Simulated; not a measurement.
# KMnAs: exchange against distance

KMnAs in the tetragonal space group P4/nmm; a = 4.372 Å and c = 7.975 Å. The couplings belong to the antiferromagnetic state, computed with PBEsol (a plane-wave cutoff of 420 eV and 8 × 8 × 4 k-points); the moments are 3.67 μB on Mn, counted near the atoms alone. They come from small turns of the moments, whose directions were held while everything else could respond. J is defined by E = −Σ J(ij) e(i)·e(j), with unit vectors along the moments and each pair counted twice, so positive values favour parallel moments.

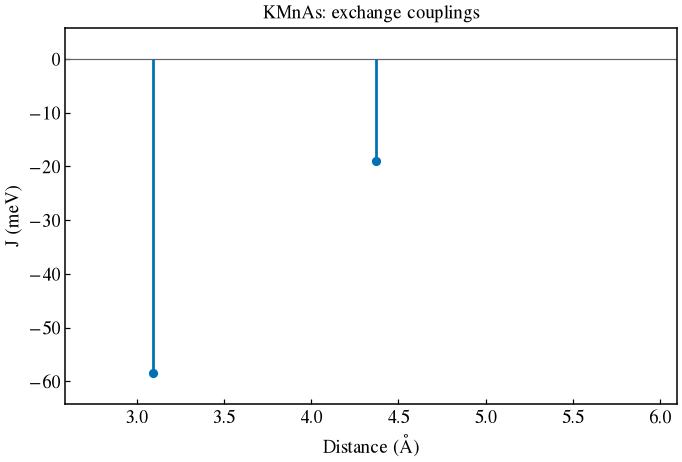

The couplings that matter, and how the neighbours point in this state:

| distance (Å) | parallel neighbours | antiparallel neighbours | J (meV) |
| --- | --- | --- | --- |
| 3.09 | 0 | 4 | −58.4 |
| 4.37 | 4 | 0 | −19.0 |

**What is the strongest coupling?** The strongest coupling, −58.4 meV, joins Mn–Mn pairs 3.09 Å apart (4 neighbours) and favours antiparallel moments.

**Add up the couplings of one atom, with a plus sign for parallel and a minus sign for antiparallel neighbours. Which ordering temperature does mean-field theory give?** The sum is 157.6 meV. Mean-field theory for classical spins gives T = 2 × 157.6 meV / (3 k_B) = 1220 K. But these couplings join the atoms only into layers, and an isotropic model of layers alone has no transition above 0 K; weak couplings between them and anisotropy decide the real one.

As a check, the couplings were set against total energies of other collinear orders: the costliest of the three lies 393.6 meV a magnetic atom above this state in self-consistent runs, and 464.4 meV by the couplings. Whether the real crystal orders in this way isn't compared here. The cell is a computed one from the Materials Project, not a measured one.

Run times and hardware (PBEsol, spin-polarised, KMnAs, cutoff 420 eV), all on 4 threads of Arm Neoverse V2, shared host:

| run | atoms | k-mesh | wall time |
| --- | --- | --- | --- |
| SCF | 6 | 8×8×4 | 13 s |
| SCF | 12 | 4×8×4 | 24 s |
| SCF | 12 | 8×4×4 | 23 s |
| SCF, exchange couplings and bands, from a saved state | 6 | 8×8×4 | 13 min |

Each time is that of one step. Some steps read the files of earlier runs, which need not all be listed here.
